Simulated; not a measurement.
# Zr2O: scans of the energy surface, part 4 of 4

This session takes Zr2O and sets out to disturb the structure and relax it again and break the symmetry and see whether a relaxation comes back.

DFT r2SCAN, scalar-relativistic, plane waves, PAW. Earlier steps stand in the parts before.

**8. Relaxing from there**

input.yaml

```yaml
crystal:
  lattice:
    - [4.8457251933, 0.0, 0.0]
    - [0.0, 4.8457251933, 0.0]
    - [0.0, 0.0, 4.8457251933]
  atoms:
    - { symbol: Zr, position: [0.2486572714, 0.2697959067, 0.7518695394] }
    - { symbol: Zr, position: [0.6891422781, 0.2439412759, 0.289400484] }
    - { symbol: Zr, position: [0.2357303206, 0.7409633022, 0.2683965126] }
    - { symbol: Zr, position: [0.7920066876, 0.8065841522, 0.6769575774] }
    - { symbol: O, position: [-0.0210376051, -0.0514594169, -0.0037319554] }
    - { symbol: O, position: [0.5555010473, 0.4901747799, 0.517107842] }
basis:
  ecutwfc: 500
kpoints:
  mp_grid: { grid: [8, 8, 8] }
hamiltonian:
  xc: r2scan
scf:
  occupations: { method: gaussian, width: 0.15 }
output:
  forces: true
  stress: true
  eigenvalues: true
relax:
  adjacent_minimum: "off"
  f_tol: 0.01
  max_steps: 80
  cell: { stress_tol: 0.1 }
```

Command:

```console
$ dft run input.yaml --threads 2 --pin off --max-ram 5120MiB --backend cpu --events-out ev --progress --plain --runs-dir out
```

Output:

```text
Warning: RAYON_NUM_THREADS=2 ignored (pool sized by the plan → 2); use --threads N
Engine: dft, x86_64-unknown-linux-gnu
Pseudopotentials: kind: paw
Pseudopotential: Zr, paw, valence charge 12, recommended cutoff 500 eV (meta_gga), Zr.paw
Pseudopotential: O, paw, valence charge 6, recommended cutoff 500 eV (meta_gga), O.paw
Functional definition: r2SCAN
  parameter k0 = 0.174
  parameter k1 = 0.065
  parameter a1 = 4.9479
  exchange = r2scan_x(k0 = k0, k1 = k1, a1 = a1)
  correlation = r2scan_c
Crystal: 6 atoms, lattice volume = 113.783 Å³
Basis set: ecut = 500 eV, 2945 PW (Γ), exchange–correlation on 144×144×144 points (64 copies of the dense FFT grid, shifted against one another)
Bands: 36, of which v1, the nominal top of the filled ones, is band 30 counted from 1 (29 counted from 0)
Symmetry: 1 space group operations
Space group: P1 (ITA 1), of the structure as read, at distance tolerance 4.8e-5 Å
k-points: 260 of 512 (time reversal used)
Non-local potential: Zr, projectors of the file, l = 0: 3, l = 1: 2, l = 2: 2, l = 3: 2
Non-local potential: O, projectors of the file, l = 0: 2, l = 1: 2, l = 2: 1
PAW form: soft (Blöchl's): semilocal exchange-correlation on the pseudo side does not see the compensation charge
PAW frozen core: Zr, regenerated for the run's functional (the file was generated under x = pbe(κ = 0.804, μ = 0.2195149727645171), c = pbe(β = 0.06672455060314922))
PAW frozen core: O, regenerated for the run's functional (the file was generated under x = pbe(κ = 0.804, μ = 0.2195149727645171), c = pbe(β = 0.06672455060314922))
PAW one-centre angular grid: Zr, 590 points (default); XC on 160 Gauss nodes
PAW one-centre angular grid: O, 302 points (default); XC on 160 Gauss nodes
Initial density: superposition of atomic densities (neutral atoms: chi_scale 0, normalization atom), corrected by the library's trained network
Initial wavefunctions: pseudopotential atomic-orbital guess
Functional: x = r2scan, c = r2scan; τ floored in thin density (d = 2e-4 eV/Å³)
SCF iter   1: F=—  HF=-17920.014191 eV  |F-HF|=—  |Δ(HF+E_count)|=         —  Δρ=1.15e-2  dr2=1.75e-1  dr2_τ=2.89e-1  ethr=1.77e-3  ⟨swp⟩=4.3  Hψ=35726  notcnv=0
preconditioner: auto → Kerker (q_TF=auto, 2.452 Å⁻¹)  [metal: Δε(μ)=0.004 eV  Ē_g=5.463 eV  σ=0.150 eV  W_gap=0.02  n_scr=26 (ndim 8)  ℏωp=17.1 eV  f_vac=0.000  D(μ)=6.42/eV (n_scr^D=80)]
SCF iter   2: F=—  HF=-17920.170013 eV  |F-HF|=—  |Δ(HF+E_count)|=   1.56e-1  Δρ=6.07e-3  dr2=3.77e-2  dr2_τ=2.97e-3  ethr=2.91e-4  ⟨swp⟩=2.0  Hψ=16586  notcnv=0  defer=54
SCF iter   3: F=—  HF=-17920.169882 eV  |F-HF|=—  |Δ(HF+E_count)|=   1.31e-4  Δρ=2.05e-3  dr2=4.47e-3  dr2_τ=5.60e-4  ethr=6.29e-5  ⟨swp⟩=2.8  Hψ=17339  notcnv=0  defer=54
SCF iter   4: F=—  HF=-17920.170666 eV  |F-HF|=—  |Δ(HF+E_count)|=   7.85e-4  Δρ=9.36e-4  dr2=1.14e-3  dr2_τ=1.39e-4  ethr=7.45e-6  ⟨swp⟩=2.0  Hψ=13103  notcnv=0  defer=54
SCF iter   5: F=—  HF=-17920.170747 eV  |F-HF|=—  |Δ(HF+E_count)|=   8.05e-5  Δρ=3.34e-4  dr2=2.22e-4  dr2_τ=1.05e-5  ethr=1.91e-6  ⟨swp⟩=2.0  Hψ=13188  notcnv=0  defer=54
SCF iter   6: F=—  HF=-17920.170791 eV  |F-HF|=—  |Δ(HF+E_count)|=   4.48e-5  Δρ=1.01e-4  dr2=2.70e-5  dr2_τ=1.64e-6  ethr=3.70e-7  ⟨swp⟩=2.0  Hψ=12678  notcnv=0  defer=54
SCF iter   7: F=—  HF=-17920.170795 eV  |F-HF|=—  |Δ(HF+E_count)|=   3.05e-6  Δρ=6.07e-5  dr2=8.59e-6  dr2_τ=7.68e-7  ethr=4.49e-8  ⟨swp⟩=2.0  Hψ=12502  notcnv=0  defer=54
SCF iter   8: F=—  HF=-17920.170796 eV  |F-HF|=—  |Δ(HF+E_count)|=   1.02e-6  Δρ=1.77e-5  dr2=4.79e-7  dr2_τ=2.65e-8  ethr=1.43e-8  ⟨swp⟩=2.0  Hψ=11192  notcnv=0  defer=54
SCF iter   9: F=—  HF=-17920.170796 eV  |F-HF|=—  |Δ(HF+E_count)|=   4.15e-7  Δρ=1.01e-5  dr2=1.60e-7  dr2_τ=1.78e-8  ethr=1.67e-10  ⟨swp⟩=7.1  Hψ=39879  notcnv=0
SCF iter  10: F=-17920.170796 eV  HF=-17920.170796 eV  |F-HF|=3.20e-9  |Δ(HF+E_count)|=   1.59e-8  Δρ=3.81e-6  dr2=2.07e-8  dr2_τ=1.35e-9  ethr=1.67e-10  ⟨swp⟩=4.5  Hψ=31122  notcnv=0
SCF 1 converged in 10 iterations: F = -17920.170796 eV  dr2 = 2.07e-8
relax step   1: F+E_penalty+E_count = -17920.17079599 eV  Δ(F+E_penalty+E_count) = +0.000e0 eV  max|allowed force component| = 6.009e0 eV/Å  Δτ_max = 0.0000 Å  P = +8.507 GPa  Ω = 113.783 Å³  (10 SCF iters, dr2 threshold 1.00e-7 eV, accepted)
Crystal: 6 atoms, lattice volume = 116.200 Å³
Basis set: ecut = 500 eV, 2947 PW (Γ), exchange–correlation on 144×144×144 points (64 copies of the dense FFT grid, shifted against one another)
Initial density: handed on by an earlier stage of this run
Initial wavefunctions: those handed on with the density
iter 1 solved again at ethr=2.49e-3 eV; its pass at ethr=3.10e-3 eV (dr2=1.49e0 eV) is discarded
SCF iter   1: F=—  HF=-17921.022599 eV  |F-HF|=—  |Δ(HF+E_count)|=         —  Δρ=2.53e-2  dr2=1.50e0  dr2_τ=6.61e0  ethr=2.49e-3  ⟨swp⟩=1.0  Hψ=55001  notcnv=0
preconditioner: auto → Kerker (q_TF=auto, 2.444 Å⁻¹)  [metal: Δε(μ)=0.002 eV  Ē_g=5.279 eV  σ=0.150 eV  W_gap=0.01  n_scr=26 (ndim 8)  ℏωp=16.9 eV  f_vac=0.000  D(μ)=7.57/eV (n_scr^D=80)]
SCF iter   2: F=—  HF=-17921.929305 eV  |F-HF|=—  |Δ(HF+E_count)|=   9.07e-1  Δρ=1.32e-2  dr2=3.53e-1  dr2_τ=1.30e-2  ethr=2.49e-3  ⟨swp⟩=3.1  Hψ=18170  notcnv=0
SCF iter   3: F=—  HF=-17921.906348 eV  |F-HF|=—  |Δ(HF+E_count)|=   2.30e-2  Δρ=5.57e-3  dr2=8.60e-2  dr2_τ=6.43e-3  ethr=5.88e-4  ⟨swp⟩=2.3  Hψ=13696  notcnv=0  defer=1
SCF iter   4: F=—  HF=-17921.897327 eV  |F-HF|=—  |Δ(HF+E_count)|=   9.02e-3  Δρ=1.94e-3  dr2=1.21e-2  dr2_τ=7.38e-4  ethr=1.43e-4  ⟨swp⟩=2.1  Hψ=12618  notcnv=0  defer=1
SCF iter   5: F=—  HF=-17921.896059 eV  |F-HF|=—  |Δ(HF+E_count)|=   1.27e-3  Δρ=1.06e-3  dr2=1.36e-3  dr2_τ=8.74e-5  ethr=2.02e-5  ⟨swp⟩=2.0  Hψ=11537  notcnv=0  defer=1
SCF iter   6: F=—  HF=-17921.896294 eV  |F-HF|=—  |Δ(HF+E_count)|=   2.35e-4  Δρ=4.31e-4  dr2=2.74e-4  dr2_τ=3.60e-5  ethr=2.27e-6  ⟨swp⟩=2.0  Hψ=13062  notcnv=0  defer=1
SCF iter   7: F=—  HF=-17921.896303 eV  |F-HF|=—  |Δ(HF+E_count)|=   9.00e-6  Δρ=1.59e-4  dr2=3.73e-5  dr2_τ=2.66e-6  ethr=4.57e-7  ⟨swp⟩=2.0  Hψ=13020  notcnv=0  defer=2
SCF iter   8: F=—  HF=-17921.896323 eV  |F-HF|=—  |Δ(HF+E_count)|=   1.99e-5  Δρ=4.98e-5  dr2=4.18e-6  dr2_τ=4.29e-7  ethr=6.21e-8  ⟨swp⟩=2.0  Hψ=13118  notcnv=0  defer=2
SCF iter   9: F=—  HF=-17921.896325 eV  |F-HF|=—  |Δ(HF+E_count)|=   2.00e-6  Δρ=2.48e-5  dr2=1.16e-6  dr2_τ=1.06e-7  ethr=6.97e-9  ⟨swp⟩=2.0  Hψ=12874  notcnv=0  defer=2
SCF iter  10: F=-17921.896326 eV  HF=-17921.896326 eV  |F-HF|=8.25e-9  |Δ(HF+E_count)|=   2.72e-7  Δρ=1.22e-5  dr2=1.75e-7  dr2_τ=1.71e-8  ethr=1.00e-9  ⟨swp⟩=5.8  Hψ=35773  notcnv=0
SCF 2 converged in 10 iterations: F = -17921.896326 eV  dr2 = 1.75e-7
relax step   2: F+E_penalty+E_count = -17921.89632551 eV  Δ(F+E_penalty+E_count) = -1.726e0 eV  max|allowed force component| = 2.044e0 eV/Å  Δτ_max = 0.1969 Å  P = -0.150 GPa  Ω = 116.200 Å³  energy of the carried Pulay correction = -1.261e-3 eV  (10 SCF iters, dr2 threshold 6.00e-7 eV, accepted)
Crystal: 6 atoms, lattice volume = 110.238 Å³
Basis set: ecut = 500 eV, 2819 PW (Γ), exchange–correlation on 144×144×144 points (64 copies of the dense FFT grid, shifted against one another)
iter 1 solved again at ethr=1.02e-3 eV; its pass at ethr=3.10e-3 eV (dr2=6.13e-1 eV) is discarded
SCF iter   1: F=—  HF=-17921.986864 eV  |F-HF|=—  |Δ(HF+E_count)|=         —  Δρ=1.92e-2  dr2=6.17e-1  dr2_τ=6.27e0  ethr=1.02e-3  ⟨swp⟩=1.0  Hψ=57117  notcnv=0
preconditioner: auto → Kerker (q_TF=auto, 2.465 Å⁻¹)  [metal: Δε(μ)=0.003 eV  Ē_g=5.408 eV  σ=0.150 eV  W_gap=0.01  n_scr=26 (ndim 8)  ℏωp=17.3 eV  f_vac=0.000  D(μ)=8.17/eV (n_scr^D=80)]
SCF iter   2: F=—  HF=-17922.424862 eV  |F-HF|=—  |Δ(HF+E_count)|=   4.38e-1  Δρ=1.01e-2  dr2=1.26e-1  dr2_τ=9.09e-3  ethr=1.02e-3  ⟨swp⟩=2.1  Hψ=18133  notcnv=0  defer=1
SCF iter   3: F=—  HF=-17922.429443 eV  |F-HF|=—  |Δ(HF+E_count)|=   4.58e-3  Δρ=3.49e-3  dr2=2.67e-2  dr2_τ=2.20e-3  ethr=2.10e-4  ⟨swp⟩=2.0  Hψ=10822  notcnv=0  defer=1
SCF iter   4: F=—  HF=-17922.428416 eV  |F-HF|=—  |Δ(HF+E_count)|=   1.03e-3  Δρ=1.23e-3  dr2=2.69e-3  dr2_τ=2.46e-4  ethr=4.44e-5  ⟨swp⟩=2.0  Hψ=11342  notcnv=0  defer=1
SCF iter   5: F=—  HF=-17922.428397 eV  |F-HF|=—  |Δ(HF+E_count)|=   1.90e-5  Δρ=7.17e-4  dr2=6.23e-4  dr2_τ=5.28e-5  ethr=4.49e-6  ⟨swp⟩=2.0  Hψ=12477  notcnv=0  defer=1
SCF iter   6: F=—  HF=-17922.428415 eV  |F-HF|=—  |Δ(HF+E_count)|=   1.80e-5  Δρ=2.75e-4  dr2=9.36e-5  dr2_τ=1.36e-5  ethr=1.04e-6  ⟨swp⟩=2.0  Hψ=13031  notcnv=0  defer=1
SCF iter   7: F=—  HF=-17922.428407 eV  |F-HF|=—  |Δ(HF+E_count)|=   7.46e-6  Δρ=7.77e-5  dr2=7.17e-6  dr2_τ=6.32e-7  ethr=1.56e-7  ⟨swp⟩=2.0  Hψ=13034  notcnv=0  defer=2
SCF iter   8: F=-17922.428410 eV  HF=-17922.428410 eV  |F-HF|=4.35e-8  |Δ(HF+E_count)|=   2.33e-6  Δρ=1.78e-5  dr2=4.55e-7  dr2_τ=2.84e-8  ethr=1.00e-9  ⟨swp⟩=4.0  Hψ=41002  notcnv=0
SCF 3 converged in 8 iterations: F = -17922.428410 eV  dr2 = 4.55e-7
relax step   3: F+E_penalty+E_count = -17922.42840969 eV  Δ(F+E_penalty+E_count) = -5.321e-1 eV  max|allowed force component| = 4.591e-1 eV/Å  Δτ_max = 0.2000 Å  P = +4.935 GPa  Ω = 110.238 Å³  energy of the carried Pulay correction = +1.898e-3 eV  (8 SCF iters, dr2 threshold 6.00e-7 eV, accepted)
[... 14 lines left out ...]
relax step   4: F+E_penalty+E_count = -17922.51993340 eV  Δ(F+E_penalty+E_count) = -9.152e-2 eV  max|allowed force component| = 3.108e-2 eV/Å  Δτ_max = 0.0873 Å  P = -0.650 GPa  Ω = 114.289 Å³  energy of the carried Pulay correction = -2.660e-4 eV  (9 SCF iters, dr2 threshold 6.00e-7 eV, accepted)
[... 12 lines left out ...]
relax step   5: F+E_penalty+E_count = -17922.52825675 eV  Δ(F+E_penalty+E_count) = -8.323e-3 eV  max|allowed force component| = 4.291e-3 eV/Å  Δτ_max = 0.0190 Å  P = +0.087 GPa  Ω = 113.690 Å³  energy of the carried Pulay correction = +4.902e-5 eV  (7 SCF iters, dr2 threshold 6.00e-7 eV, accepted)
[... 10 lines left out ...]
relax step   6: F+E_penalty+E_count = -17922.52840241 eV  Δ(F+E_penalty+E_count) = -1.457e-4 eV  max|allowed force component| = 3.495e-4 eV/Å  Δτ_max = 0.0027 Å  P = +0.001 GPa  Ω = 113.760 Å³  energy of the carried Pulay correction = +1.187e-5 eV  (6 SCF iters, dr2 threshold 1.25e-7 eV, accepted)
Initial wavefunctions: pseudopotential atomic-orbital guess (no wavefunctions were taken with the density)
iter 1 solved again at ethr=1.86e-8 eV; its pass at ethr=3.10e-3 eV (dr2=1.12e-5 eV) is discarded
SCF iter   1: F=—  HF=-17922.528394 eV  |F-HF|=—  |Δ(HF+E_count)|=         —  Δρ=3.81e-6  dr2=1.61e-8  dr2_τ=1.22e-9  ethr=1.86e-8  ⟨swp⟩=4.0  Hψ=65515  notcnv=0
preconditioner: auto → Kerker (q_TF=auto, 2.452 Å⁻¹)  [metal: Δε(μ)=0.013 eV  Ē_g=5.320 eV  σ=0.150 eV  W_gap=0.05  n_scr=26 (ndim 8)  ℏωp=17.1 eV  f_vac=0.000  D(μ)=8.90/eV (n_scr^D=92)]
SCF iter   2: F=—  HF=-17922.528393 eV  |F-HF|=—  |Δ(HF+E_count)|=   4.72e-7  Δρ=2.69e-6  dr2=8.34e-9  dr2_τ=3.29e-10  ethr=2.68e-11  ⟨swp⟩=2.1  Hψ=17135  notcnv=0
SCF iter   3: F=—  HF=-17922.528393 eV  |F-HF|=—  |Δ(HF+E_count)|=   5.44e-9  Δρ=5.48e-7  dr2=3.11e-10  dr2_τ=2.02e-10  ethr=1.39e-11  ⟨swp⟩=3.0  Hψ=18231  notcnv=0
SCF iter   4: F=-17922.528393 eV  HF=-17922.528393 eV  |F-HF|=2.18e-11  |Δ(HF+E_count)|=  1.06e-10  Δρ=2.60e-7  dr2=2.89e-11  dr2_τ=5.18e-12  ethr=1.00e-12  ⟨swp⟩=4.8  Hψ=30824  notcnv=0
SCF 7 converged in 4 iterations: F = -17922.528393 eV  dr2 = 2.89e-11
relax step   7: F+E_penalty+E_count = -17922.52839318 eV  Δ(F+E_penalty+E_count) = +9.227e-6 eV  max|allowed force component| = 3.385e-4 eV/Å  Δτ_max = 0.0000 Å  P = +0.002 GPa  Ω = 113.760 Å³  stress off target by 7.92e-3 GPa  SCF on the basis re-selected at this cell (its energy is not comparable with the rows above)  (4 SCF iters)
basis re-selected at this cell: Δ(F+E_penalty+E_count) = +9.227e-6 eV, ΔP = +0.001 GPa vs the last step (what re-selecting the basis moved, of the pressure what is left beyond the Pulay correction that the steps carried, after the strain that the cell walked since its last selection, with what the two solves' SCF thresholds leave and, on support functions, any second-order correction that the steps lacked; it is no measure of the basis error at this ecutwfc). This SCF's stress stands 7.92e-3 GPa from its target on what of the cell is left free (relax.cell.stress_tol is 1.00e-1 GPa) and its largest allowed force component is 3.38e-4 eV/Å (relax.f_tol is 1.00e-2 eV/Å): within both
SCF converged after 4 iterations
Free energy (F): -17922.528393 eV
Harris-Foulkes:  -17922.528393 eV  (|F-HF|=2.18e-11)
Internal energy: -17922.428265 eV  (E = F + TS)
E sigma→0 (E₀):  -17922.478329 eV
Entropy (-TS):   -0.100128 eV (-16.688 meV/atom)
Fermi energy:    12.691786 eV
--- Per-component energies (eV) ---
  E_band       = -507.721284
  E_kinetic    = 1682.955041
  E_local      = -3559.351315  (includes V_loc(G=0)·N_el)
  E_nonlocal   = 410.036891
  E_hartree    = 1172.780994
  E_xc         = -768.269207
  E_vxc        = -1053.451922  (∫ρ·V_xc dr)
  E_paw        = -12203.230622  (= ΣΔE_a)
  E_vpaw       = -396.511382  (= ΣTr[D̂ρ^β])
  E_aug_tail   = 0.002160  (compensation charges beyond the density's cutoff)
  E_vtau       = 63.037348  (kinetic-family band-sum trace: ∫τ·v_τ [+ j·A + Jᵃ·Aᵃ] dr)
  E_ewald      = -4656.629358
  E_core_change = -0.722848  (= ΣΔE_core)
  E_smearing   = -0.100128  (= −TS)
  E_closure    = 0.000000  (closes the sum)
  Σ components = -17922.528393   (vs F -17922.528393, Δ=0.00e0)
--- Forces (eV/Å), atoms counted from 1 ---
  atom   1  Zr     0.00019906     0.00003131     0.00010066
  atom   2  Zr     0.00033852     0.00005607    -0.00005107
  atom   3  Zr    -0.00011723    -0.00000178    -0.00033380
  atom   4  Zr    -0.00014742    -0.00011594    -0.00001598
  atom   5  O     -0.00028562     0.00029449     0.00024068
  atom   6  O      0.00001299    -0.00026434     0.00005959
  max |Σ_I F_I| component: 3.01e-7 eV/Å
--- Stress (GPa, compression-positive) ---
       -0.000349       0.000032       0.001211
        0.000032      -0.001478      -0.000440
        0.001211      -0.000440       0.007725
  P = ⅓ Tr σ = 0.0020 GPa (0.020 kbar)
--- Band table (eV; the first three rows and the last of 260) ---
  k-point 0: bands = ["-38.3028", "-38.1998", "-38.1998", "-38.1998", "-16.9252", "-15.7632", "-15.7631", "-15.7608", "-15.7608", "-15.7606", "-15.4518", "-15.4518", "-15.4516", "-15.2942", "-15.2942", "-15.2942", "-9.4219", "-7.1753", "4.8024", "4.8025", "4.8028", "7.3962", "7.3962", "7.3963", "7.7997", "10.6944", "10.6946", "10.9979", "10.9980", "10.9985", "14.4181", "14.4192", "15.3003", "15.3018", "15.4044", "15.4046"]
  k-point 1: bands = ["-38.2989", "-38.2037", "-38.1998", "-38.1998", "-16.8881", "-15.8129", "-15.7583", "-15.7583", "-15.7516", "-15.7477", "-15.4638", "-15.4487", "-15.4487", "-15.3177", "-15.3011", "-15.3011", "-9.3287", "-7.2583", "4.8688", "4.8689", "4.8911", "7.2126", "7.2825", "7.2826", "8.0056", "10.7789", "10.8326", "10.9874", "11.1635", "11.1636", "14.0807", "14.1019", "15.1505", "15.1766", "15.3486", "15.4368"]
  k-point 2: bands = ["-38.2878", "-38.2149", "-38.1997", "-38.1997", "-16.7799", "-15.9591", "-15.7526", "-15.7525", "-15.7185", "-15.7030", "-15.4983", "-15.4392", "-15.4391", "-15.3788", "-15.3199", "-15.3199", "-9.0694", "-7.4940", "5.0525", "5.0527", "5.1420", "6.8589", "6.9979", "6.9981", "8.4482", "10.8714", "11.0290", "11.2100", "11.6050", "11.6052", "13.3870", "13.4781", "14.5750", "14.8409", "15.4894", "15.5220"]
  k-point 259: bands = ["-38.2363", "-38.2216", "-38.2215", "-38.2215", "-16.9576", "-15.9103", "-15.9102", "-15.9102", "-15.5639", "-15.5639", "-15.5638", "-15.3298", "-15.3297", "-15.3297", "-15.3278", "-15.3277", "-9.3992", "-7.1791", "5.0264", "5.0264", "5.0266", "7.1080", "7.1081", "7.1081", "10.0679", "10.0679", "10.0683", "13.1137", "13.1149", "13.3431", "13.3439", "13.3441", "14.0037", "14.0038", "14.0042", "15.5844"]
--- Relaxed structure (6 steps of the walk, 6 accepted, 1 SCFs on fresh bases) ---
  F+E_penalty+E_count = -17922.52839318 eV   max|allowed force component| = 3.385e-4 eV/Å   (the final SCF, on the basis selected at the relaxed cell)
  cell:  # Å, volume = 113.7602 Å³
    - [4.84557272275758, 1.0967428920657975e-5, -2.1168668896240166e-5]
    - [1.0967428920657975e-5, 4.845654151740052, 1.1645759497610597e-6]
    - [-2.1168668896240166e-5, 1.1645759497610597e-6, 4.844989640490777]
  atoms:
    - { symbol: Zr, position: [0.2499915849648866, 0.24998904889849244, 0.7499813499292857] }
    - { symbol: Zr, position: [0.7499862234356482, 0.24997771025589935, 0.25001042543576846] }
    - { symbol: Zr, position: [0.25000255122900394, 0.7500240498400391, 0.2500277360896032] }
    - { symbol: Zr, position: [0.7500113775058899, 0.7500098563110982, 0.749983841495395] }
    - { symbol: O, position: [6.384872080222415e-6, -2.95114090054017e-6, -4.032288128672729e-6] }
    - { symbol: O, position: [0.5000018778924912, 0.5000022858353717, 0.5000006793380763] }
```

Run time: 5.8 min. Hardware: 2 threads of Intel Xeon 6975P-C (Granite Rapids), shared host; peak memory 1.3 GiB.

Relaxation path:

| step | E - E(step 1) (eV/cell) | largest force component (eV/Å) | pressure (GPa) | volume (Å³) |
| --- | --- | --- | --- | --- |
| 1 | 0.0000 | 6.0094 | 8.51 | 113.78 |
| 2 | -1.7255 | 2.0439 | -0.15 | 116.20 |
| 3 | -2.2576 | 0.4591 | 4.94 | 110.24 |
| 4 | -2.3491 | 0.0311 | -0.65 | 114.29 |
| 5 | -2.3575 | 0.0043 | 0.09 | 113.69 |
| 6 | -2.3576 | 0.0003 | 0.00 | 113.76 |
| 7 | -2.3576 | 0.0003 | 0.00 | 113.76 |

Step 1 is the start. Step 7 repeats the geometry before it on a plane-wave basis chosen anew for that cell, so its energy need not be comparable with the rows above.

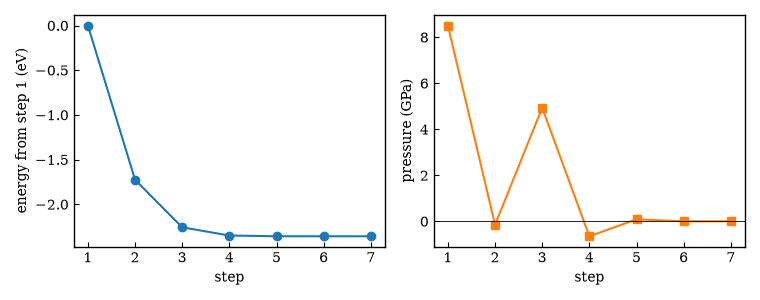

Energy and pressure along the relaxation.

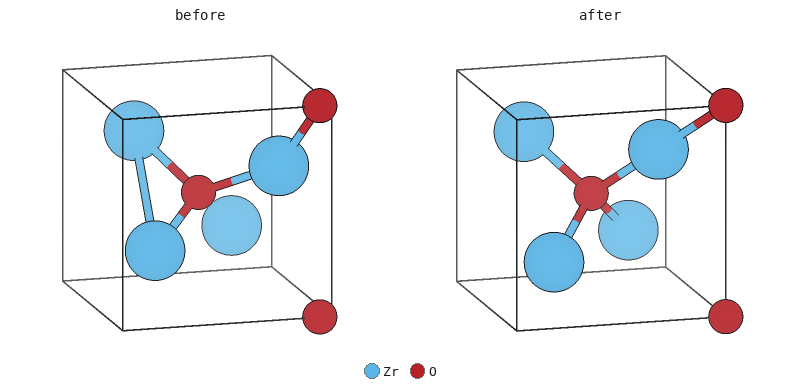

The structure before (left) and after (right) the relaxation, drawn at the same scale.

|  | before | after | change |
| --- | --- | --- | --- |
| a (Å) | 4.846 | 4.846 | 0.0 % |
| b (Å) | 4.846 | 4.846 | 0.0 % |
| c (Å) | 4.846 | 4.845 | 0.0 % |
| volume (Å³/atom) | 18.96 | 18.96 | 0.0 % |
| shortest distance (Å) | 1.749 | 2.098 | +19.9 % |
| space group (0.01 Å) | P1 | Pn-3m | changed |

**9. Results**

This closing draws on all 4 parts. Changes of volume or cell count from the first structure of part 1.

| quantity | value |
| --- | --- |
| cost of the disturbance (test of stability by relaxation, step 3) | 490.6 meV/atom |
| end of the relaxation, from the reference (test of stability by relaxation, step 3) | +0.0 meV/atom |
| final space group (test of stability by relaxation, step 3) | Pn-3m (tolerance 0.05 Å; reference Pn-3m) |
| volume change (test of stability by relaxation, step 3) | -0.01 % |
| cost of the disturbance (symmetry broken, then relaxed, step 6) | 392.9 meV/atom |
| end of the relaxation, from the reference (symmetry broken, then relaxed, step 6) | -0.0 meV/atom |
| final space group (symmetry broken, then relaxed, step 6) | Pn-3m (tolerance 0.05 Å; reference Pn-3m) |
| volume change (symmetry broken, then relaxed, step 6) | -0.02 % |

What this shows: Test of stability by relaxation, step 3: the relaxation returns to the undisturbed structure, within 1.5 meV/atom: a sign of a true local minimum against this disturbance. Symmetry broken, then relaxed, step 6: it comes back to the reference (within 1.5 meV/atom), so the structure resists this disturbance.
